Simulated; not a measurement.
# MoSe₂ and MoTe₂ side by side

MoSe₂ and MoTe₂ in single layers of one structure, both computed with PBE. They differ in one element alone, Se and Te, which stand in one column of the periodic table. Each panel has its zero at its own valence-band top.

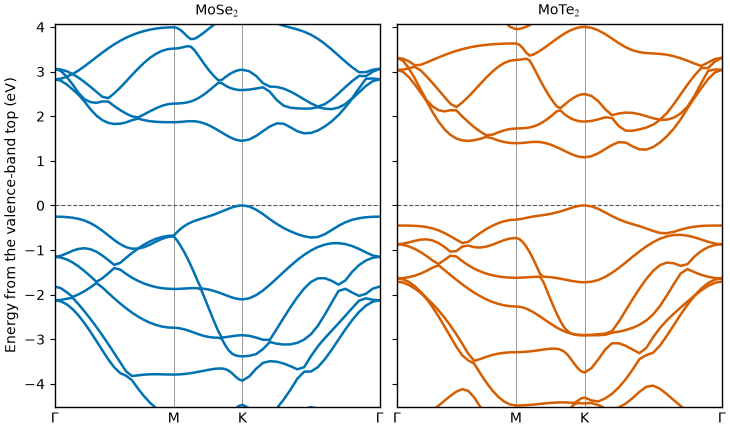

| compound | a (Å) | gap on the path (eV) | kind | valence top | conduction bottom |
| --- | --- | --- | --- | --- | --- |
| MoSe₂ | 3.32 | 1.45 | direct | K | K |
| MoTe₂ | 3.56 | 1.08 | direct | K | K |

From MoSe₂ to MoTe₂ the gap falls, from 1.45 to 1.08 eV. Both gaps are direct on this path. Spin–orbit coupling is left out, which matters most for the heaviest of them.

What the underlying runs cost (SCF and bands, PBE, 3 atoms, cutoff 420 eV), on shared hosts:

| formula | k-mesh | hardware | wall time |
| --- | --- | --- | --- |
| MoSe2 | 16×16×1 | 4 threads of Intel Xeon Platinum 8259CL at 2.50GHz (Skylake/Cascade Lake) | 11 s |
| Te2Mo | 15×15×1 | 4 threads of Arm Neoverse V2 | 7.7 s |
